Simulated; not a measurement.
## Single-point calculation, with input and output: WS$_{2}$F$_{2}$

WS$_{2}$F$_{2}$, SMILES [F][W]([F])(=[S])=[S], computed with RKS PBE-rvv10/def2-mTZVP.

Some settings of this run were made unusual or wrong on purpose. The geometry comes from this level: PBE0-D4/def2-TZVP. Figures and captions count atoms from 1; the log counts them from 0 in places.

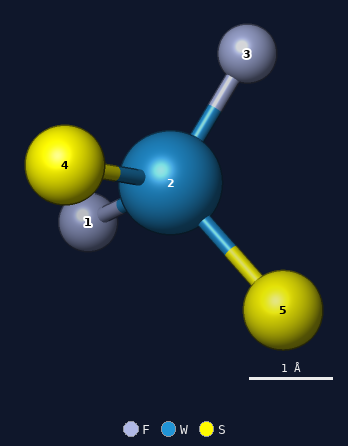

Fig. 1: The input geometry (ball-and-stick view, seen at a tilt; atoms are numbered from 1 in the order of the input). Sticks mark near contacts.

Input:
```yaml
crystal:
  periodic: [false, false, false]
  atoms:
    - {symbol: F, position_ang: [-0.573774, -0.380919, 1.755249]}
    - {symbol: W, position_ang: [0.053658, -0.066770, 0.052383]}
    - {symbol: F, position_ang: [1.651575, -0.911510, -0.301441]}
    - {symbol: S, position_ang: [-1.390116, -0.727415, -1.339409]}
    - {symbol: S, position_ang: [0.308657, 2.012915, -0.208181]}
basis:
  gaussian: {orbitals: def2-mTZVP, final_grid: {core_spheres: 1, valence_spheres: 1, degree: 5}}
hamiltonian: {xc: {name: PBE}}
scf: {lower_state_search: off}
output: {forces: true}
```

Hardware: 4 threads of Arm Neoverse V1, 23 GiB of memory available, shared host.

Run as:
```bash
dft run in.yaml --threads 4 --pin off --events-out ev --progress --plain --max-ram 10444MiB
```

The program's output:
```
Functional definition: PBE
  name "PBE"
  cite "Perdew, Burke & Ernzerhof, Phys. Rev. Lett. 77, 3865 (1996) doi:10.1103/PhysRevLett.77.3865"
  parent pbe
  parameter kappa = 0.804
  parameter beta = 0.06672455060314922
  exchange = pbe_x(kappa = kappa, mu = beta*pi^2/3)
  correlation = pbe_c(beta = beta)
these checks for a lower state are left out or cut short: stability, starts, cluster_reference, orbital_swaps, neighbouring_geometries, increment
1080 factors; their error is unknown
mean field evaluation 1: about -28920.4423 eV, gradient 5.5e1 eV
mean field evaluation 2: about -28864.5047 eV, gradient 1.9e2 eV
mean field evaluation 4: about -28923.0043 eV, gradient 3.1e1 eV
mean field evaluation 8: about -28925.3976 eV, gradient 2.8e-1 eV
mean field evaluation 16: about -28921.3980 eV, gradient 1.2e-1 eV
mean field -28921.39801344 eV, -1062.8417733663 hartree, gradient 6.5e-6 eV, S^2 0.000000; 0 other end points of the search recorded, 0 dependent functions left out
the calculation of the forces begins
reference -28921.39809914 eV, -1062.8417765157 hartree; 32, 32 occupied and 86, 86 virtual orbitals, 1080 factors
Total energy: -28921.39809914 eV, -1062.8417765157 hartree
Atom 0 at    -0.573774    -0.380919     1.755249 Å, force    10.159768     0.072387   -15.419439 eV/Å
Atom 1 at     0.053658    -0.066770     0.052383 Å, force     1.058002    -1.279883     1.475623 eV/Å
Atom 2 at     1.651575    -0.911510    -0.301441 Å, force   -15.368504     6.159929     8.175109 eV/Å
Atom 3 at    -1.390116    -0.727415    -1.339409 Å, force     3.773206     0.265882     4.014797 eV/Å
Atom 4 at     0.308657     2.012915    -0.208181 Å, force     0.377528    -5.218315     1.753911 eV/Å
Dipole moment:    -0.019298     0.023046    -0.026826 e Å
Checks for a lower state left out: stability, starts, cluster_reference, orbital_swaps, neighbouring_geometries, increment
```

What the run reported:

```json
{"quantity": "outcome", "value": "converged"}
{"quantity": "total energy", "value": "−28921.3981 eV"}
{"quantity": "largest force (length of the vector)", "value": "18.466 eV/Å"}
{"quantity": "dipole moment", "value": "0.19 D"}
{"quantity": "wall time", "value": "0.75 s (CPU time 2.5 s)"}
{"quantity": "peak memory", "value": "0.2 GiB"}
```

Diagnosis:

This input holds a deliberate fault: grid. The run converged all the same; its numbers are those of the faulty input and shouldn't be used.
